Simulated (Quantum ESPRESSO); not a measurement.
# Band-structure run, with input and output: CaHI (part 1 of 2)

System: CaHI (P4/nmm, 6 atoms in the cell).
Method: Kohn-Sham DFT of a periodic cell, PBEsol, GBRV 1.5 PBEsol, no spin polarisation (Quantum ESPRESSO 7.5).

The structure derives from an entry of the Crystallography Open Database.

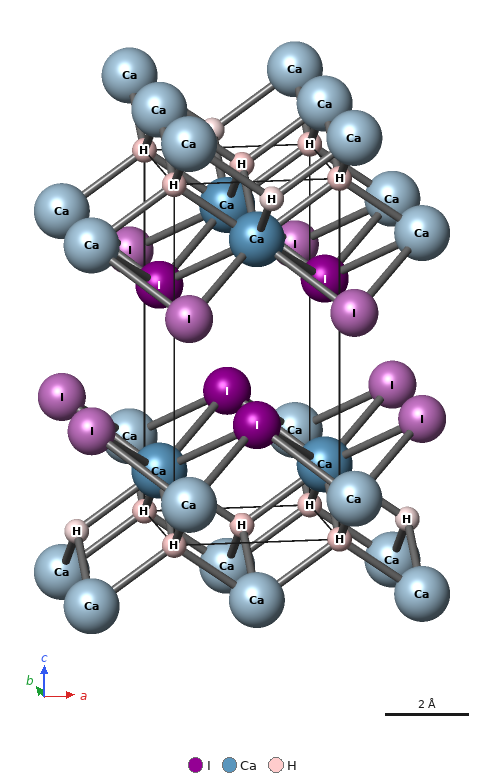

Fig. 1: The input geometry (ball-and-stick view of the cell of the calculation, seen slightly off an axis; neighbours outside the cell are drawn fainter). An atom can appear more than once, as a periodic image. Near neighbours in the periodic cell (some may lie outside the picture): I has 4 Ca at 3.23 Å; Ca has 4 H at 2.49 Å and 4 I at 3.23 Å; H has 4 Ca at 2.49 Å.

Results in brief:

| quantity | value |
| --- | --- |
| outcome | converged |
| space group (tolerance 0.01 Å) | P4/nmm (129) |
| electrons treated | 36 |
| free energy | −3846.7616 eV |
| Fermi energy | 5.406 eV |
| gap on the k-point mesh | 3.25 eV |
| gap on the band path | 3.22 eV |
| pressure | −2.79 GPa |
| largest force (length of the vector) | 0.855 eV/Å |
| hardware | 2 threads of AMD EPYC (Zen 3), 128 GiB of memory available, shared host |
| wall time | 2.3 min (CPU time 4.5 min) |
| peak memory | 0.58 GiB |

Notes:

Further notes kept with the run: eigenvalues not converged.

Input:
```
&CONTROL
  calculation = 'scf'
  prefix = 'pwscf'
  outdir = './tmp'
  pseudo_dir = './pseudo'
  tprnfor = .true.
  tstress = .true.
  disk_io = 'low'
/
&SYSTEM
  ibrav = 0
  celldm(1) = 8
  nat = 6
  ntyp = 3
  ecutwfc = 45
  ecutrho = 360
  nbnd = 26
  occupations = 'smearing'
  smearing = 'fd'
  degauss = 0.00367493
/
&ELECTRONS
  conv_thr = 1.2d-09
  electron_maxstep = 120
  mixing_beta = 0.5
/
ATOMIC_SPECIES
I    126.9045 i_pbesol_v1.uspp.F.UPF
Ca    40.0780 ca_pbesol_v1.uspp.F.UPF
H      1.0080 h_pbesol_v1.4.uspp.F.UPF
CELL_PARAMETERS alat
  0.9616343816689   0.0000000000000   0.0000000000000
  0.0000000000000   0.9616343816689   0.0000000000000
  0.0000000000000   0.0000000000000   2.1120051600349
ATOMIC_POSITIONS crystal
I      0.5000000000    0.0000000000    0.3250000000
I      0.0000000000    0.5000000000    0.6750000000
Ca     0.5000000000    0.0000000000    0.8400000000
Ca     0.0000000000    0.5000000000    0.1600000000
H      0.5000000000    0.5000000000    0.0000000000
H      0.0000000000    0.0000000000    0.0000000000
K_POINTS automatic
7 7 3 0 0 0
```

File bands.in:
```
&CONTROL
  calculation = 'bands'
  prefix = 'pwscf'
  outdir = './tmp'
  pseudo_dir = './pseudo'
  disk_io = 'low'
  verbosity = 'high'
/
&SYSTEM
  ibrav = 0
  celldm(1) = 8
  nat = 6
  ntyp = 3
  ecutwfc = 45
  ecutrho = 360
  nbnd = 26
  occupations = 'smearing'
  smearing = 'fd'
  degauss = 0.00367493
/
&ELECTRONS
  conv_thr = 1d-08
  electron_maxstep = 120
  mixing_beta = 0.5
  diago_full_acc = .true.
  startingwfc = 'random'
/
ATOMIC_SPECIES
I    126.9045 i_pbesol_v1.uspp.F.UPF
Ca    40.0780 ca_pbesol_v1.uspp.F.UPF
H      1.0080 h_pbesol_v1.4.uspp.F.UPF
CELL_PARAMETERS alat
  0.9616343816689   0.0000000000000   0.0000000000000
  0.0000000000000   0.9616343816689   0.0000000000000
  0.0000000000000   0.0000000000000   2.1120051600349
ATOMIC_POSITIONS crystal
I      0.5000000000    0.0000000000    0.3250000000
I      0.0000000000    0.5000000000    0.6750000000
Ca     0.5000000000    0.0000000000    0.8400000000
Ca     0.0000000000    0.5000000000    0.1600000000
H      0.5000000000    0.5000000000    0.0000000000
H      0.0000000000    0.0000000000    0.0000000000
K_POINTS crystal
60
 0.0000000000  0.0000000000  0.0000000000 1
 0.0000000000  0.0833333333  0.0000000000 1
 0.0000000000  0.1666666667  0.0000000000 1
 0.0000000000  0.2500000000  0.0000000000 1
 0.0000000000  0.3333333333  0.0000000000 1
 0.0000000000  0.4166666667  0.0000000000 1
 0.0000000000  0.5000000000  0.0000000000 1
 0.0714285714  0.5000000000  0.0000000000 1
 0.1428571429  0.5000000000  0.0000000000 1
 0.2142857143  0.5000000000  0.0000000000 1
 0.2857142857  0.5000000000  0.0000000000 1
 0.3571428571  0.5000000000  0.0000000000 1
 0.4285714286  0.5000000000  0.0000000000 1
 0.5000000000  0.5000000000  0.0000000000 1
 0.4500000000  0.4500000000  0.0000000000 1
 0.4000000000  0.4000000000  0.0000000000 1
 0.3500000000  0.3500000000  0.0000000000 1
 0.3000000000  0.3000000000  0.0000000000 1
 0.2500000000  0.2500000000  0.0000000000 1
 0.2000000000  0.2000000000  0.0000000000 1
 0.1500000000  0.1500000000  0.0000000000 1
 0.1000000000  0.1000000000  0.0000000000 1
 0.0500000000  0.0500000000  0.0000000000 1
 0.0000000000  0.0000000000  0.0000000000 1
 0.0000000000  0.0000000000  0.1666666667 1
 0.0000000000  0.0000000000  0.3333333333 1
 0.0000000000  0.0000000000  0.5000000000 1
 0.0000000000  0.0714285714  0.5000000000 1
 0.0000000000  0.1428571429  0.5000000000 1
 0.0000000000  0.2142857143  0.5000000000 1
 0.0000000000  0.2857142857  0.5000000000 1
 0.0000000000  0.3571428571  0.5000000000 1
 0.0000000000  0.4285714286  0.5000000000 1
 0.0000000000  0.5000000000  0.5000000000 1
 0.0714285714  0.5000000000  0.5000000000 1
 0.1428571429  0.5000000000  0.5000000000 1
 0.2142857143  0.5000000000  0.5000000000 1
 0.2857142857  0.5000000000  0.5000000000 1
 0.3571428571  0.5000000000  0.5000000000 1
 0.4285714286  0.5000000000  0.5000000000 1
 0.5000000000  0.5000000000  0.5000000000 1
 0.4545454545  0.4545454545  0.5000000000 1
 0.4090909091  0.4090909091  0.5000000000 1
 0.3636363636  0.3636363636  0.5000000000 1
 0.3181818182  0.3181818182  0.5000000000 1
 0.2727272727  0.2727272727  0.5000000000 1
 0.2272727273  0.2272727273  0.5000000000 1
 0.1818181818  0.1818181818  0.5000000000 1
 0.1363636364  0.1363636364  0.5000000000 1
 0.0909090909  0.0909090909  0.5000000000 1
 0.0454545455  0.0454545455  0.5000000000 1
 0.0000000000  0.0000000000  0.5000000000 1
 0.0000000000  0.5000000000  0.0000000000 1
 0.0000000000  0.5000000000  0.1666666667 1
 0.0000000000  0.5000000000  0.3333333333 1
 0.0000000000  0.5000000000  0.5000000000 1
 0.5000000000  0.5000000000  0.0000000000 1
 0.5000000000  0.5000000000  0.1666666667 1
 0.5000000000  0.5000000000  0.3333333333 1
 0.5000000000  0.5000000000  0.5000000000 1
```

Command:
```bash
OMP_NUM_THREADS=1 mpirun -n 2 pw.x -nk 2 -in pw.in > pw.out
OMP_NUM_THREADS=1 mpirun -n 2 pw.x -nk 2 -in bands.in > bands.out
```

What the program printed:
```
This program is part of the open-source Quantum ESPRESSO suite
     for quantum simulation of materials; please cite
         "P. Giannozzi et al., J. Phys.:Condens. Matter 21 395502 (2009);
         "P. Giannozzi et al., J. Phys.:Condens. Matter 29 465901 (2017);
         "P. Giannozzi et al., J. Chem. Phys. 152 154105 (2020);
          URL
     in publications or presentations arising from this work. More details at

     Message from routine setup:
     using ibrav=0 with symmetry is DISCOURAGED, use correct ibrav instead

     K-points division:     npool     =       2
     Subspace diagonalization in iterative solution of the eigenvalue problem:
     a serial algorithm will be used

     G-vector sticks info
     --------------------
     sticks:   dense  smooth     PW     G-vecs:    dense   smooth      PW
     Sum        1693     853    241               115267    40781    6351

     Using Slab Decomposition

     bravais-lattice index     =            0
     lattice parameter (alat)  =       8.0000  a.u.
     unit-cell volume          =     999.9652 (a.u.)^3
     number of atoms/cell      =            6
     number of atomic types    =            3
     number of electrons       =        36.00
     number of Kohn-Sham states=           26
     kinetic-energy cutoff     =      45.0000  Ry
     charge density cutoff     =     360.0000  Ry
     scf convergence threshold =      1.2E-09
     mixing beta               =       0.5000
     number of iterations used =            8  plain     mixing
     Exchange-correlation= SLA  PW   PSX  PSC
                           (   1   4  10   8   0   0   0)

     celldm(1)=   8.000000  celldm(2)=   0.000000  celldm(3)=   0.000000
     celldm(4)=   0.000000  celldm(5)=   0.000000  celldm(6)=   0.000000

     crystal axes: (cart. coord. in units of alat)
               a(1) = (   0.961634   0.000000   0.000000 )
               a(2) = (   0.000000   0.961634   0.000000 )
               a(3) = (   0.000000   0.000000   2.112005 )

     reciprocal axes: (cart. coord. in units 2 pi/alat)
               b(1) = (  1.039896  0.000000  0.000000 )
               b(2) = (  0.000000  1.039896  0.000000 )
               b(3) = (  0.000000  0.000000  0.473484 )

     PseudoPot. # 1 for I  read from file:
     i_pbesol_v1.uspp.F.UPF
     Pseudo is Ultrasoft + core correction, Zval =  7.0
     Generated by new atomic code, or converted to UPF format
     Using radial grid of  893 points,  6 beta functions with:
                l(1) =   0
                l(2) =   0
                l(3) =   1
                l(4) =   1
                l(5) =   2
                l(6) =   2
     Q(r) pseudized with  8 coefficients,  rinner =    1.500   1.500   1.500
                                                       1.500   1.500

     PseudoPot. # 2 for Ca read from file:
     ca_pbesol_v1.uspp.F.UPF
     Pseudo is Ultrasoft + core correction, Zval = 10.0
     Generated by new atomic code, or converted to UPF format
     Using radial grid of  845 points,  6 beta functions with:
                l(1) =   0
                l(2) =   0
                l(3) =   1
                l(4) =   1
                l(5) =   2
                l(6) =   2
     Q(r) pseudized with  8 coefficients,  rinner =    1.500   1.500   1.500
                                                       1.500   1.500

     PseudoPot. # 3 for H  read from file:
     h_pbesol_v1.4.uspp.F.UPF
     Pseudo is Ultrasoft, Zval =  1.0
     Generated by new atomic code, or converted to UPF format
     Using radial grid of  615 points,  2 beta functions with:
                l(1) =   0
                l(2) =   0
     Q(r) pseudized with  8 coefficients,  rinner =    0.700

     atomic species   valence    mass     pseudopotential
     I                 7.00   126.90450     I ( 1.00)
     Ca               10.00    40.07800     Ca( 1.00)
     H                 1.00     1.00800     H ( 1.00)

     16 Sym. Ops., with inversion, found ( 8 have fractional translation)

   Cartesian axes

     site n.     atom                  positions (alat units)
         1        I      tau(   1) = (   0.4808172   0.0000000   0.6864017  )
         2        I      tau(   2) = (   0.0000000   0.4808172   1.4256035  )
         3        Ca     tau(   3) = (   0.4808172   0.0000000   1.7740843  )
         4        Ca     tau(   4) = (   0.0000000   0.4808172   0.3379208  )
         5        H      tau(   5) = (   0.4808172   0.4808172   0.0000000  )
         6        H      tau(   6) = (   0.0000000   0.0000000   0.0000000  )

     number of k points=    20  Fermi-Dirac smearing, width (Ry)=  0.0037
                       cart. coord. in units 2pi/alat
        k(    1) = (   0.0000000   0.0000000   0.0000000), wk =   0.0136054
        k(    2) = (   0.0000000   0.0000000   0.1578279), wk =   0.0272109
        k(    3) = (   0.0000000   0.1485566   0.0000000), wk =   0.0544218
        k(    4) = (   0.0000000   0.1485566   0.1578279), wk =   0.1088435
        k(    5) = (   0.0000000   0.2971132   0.0000000), wk =   0.0544218
        k(    6) = (   0.0000000   0.2971132   0.1578279), wk =   0.1088435
        k(    7) = (   0.0000000   0.4456698   0.0000000), wk =   0.0544218
        k(    8) = (   0.0000000   0.4456698   0.1578279), wk =   0.1088435
        k(    9) = (   0.1485566   0.1485566   0.0000000), wk =   0.0544218
        k(   10) = (   0.1485566   0.1485566   0.1578279), wk =   0.1088435
        k(   11) = (   0.1485566   0.2971132   0.0000000), wk =   0.1088435
        k(   12) = (   0.1485566   0.2971132   0.1578279), wk =   0.2176871
        k(   13) = (   0.1485566   0.4456698   0.0000000), wk =   0.1088435
        k(   14) = (   0.1485566   0.4456698   0.1578279), wk =   0.2176871
        k(   15) = (   0.2971132   0.2971132   0.0000000), wk =   0.0544218
        k(   16) = (   0.2971132   0.2971132   0.1578279), wk =   0.1088435
        k(   17) = (   0.2971132   0.4456698   0.0000000), wk =   0.1088435
        k(   18) = (   0.2971132   0.4456698   0.1578279), wk =   0.2176871
        k(   19) = (   0.4456698   0.4456698   0.0000000), wk =   0.0544218
        k(   20) = (   0.4456698   0.4456698   0.1578279), wk =   0.1088435

     Dense  grid:   115267 G-vectors     FFT dimensions: (  48,  48, 108)

     Smooth grid:    40781 G-vectors     FFT dimensions: (  36,  36,  75)

     Check: negative core charge=   -0.000001

     Initial potential from superposition of free atoms

     starting charge      35.9894, renormalised to      36.0000
     Starting wfcs are   30 randomized atomic wfcs

     Self-consistent Calculation

     iteration #  1     ecut=    45.00 Ry     beta= 0.50
     Davidson diagonalization with overlap
     ethr =  1.00E-02,  avg # of iterations =  2.3

     Threshold (ethr) on eigenvalues was too large:
     Diagonalizing with lowered threshold

     Davidson diagonalization with overlap
     ethr =  6.77E-04,  avg # of iterations =  1.4

     total energy              =    -282.66659626 Ry
     estimated scf accuracy    <       0.25063017 Ry

     iteration #  2     ecut=    45.00 Ry     beta= 0.50
     Davidson diagonalization with overlap
     ethr =  6.96E-04,  avg # of iterations =  3.6

     total energy              =    -282.71232626 Ry
     estimated scf accuracy    <       0.08457445 Ry

     iteration #  3     ecut=    45.00 Ry     beta= 0.50
     Davidson diagonalization with overlap
     ethr =  2.35E-04,  avg # of iterations =  2.4
```
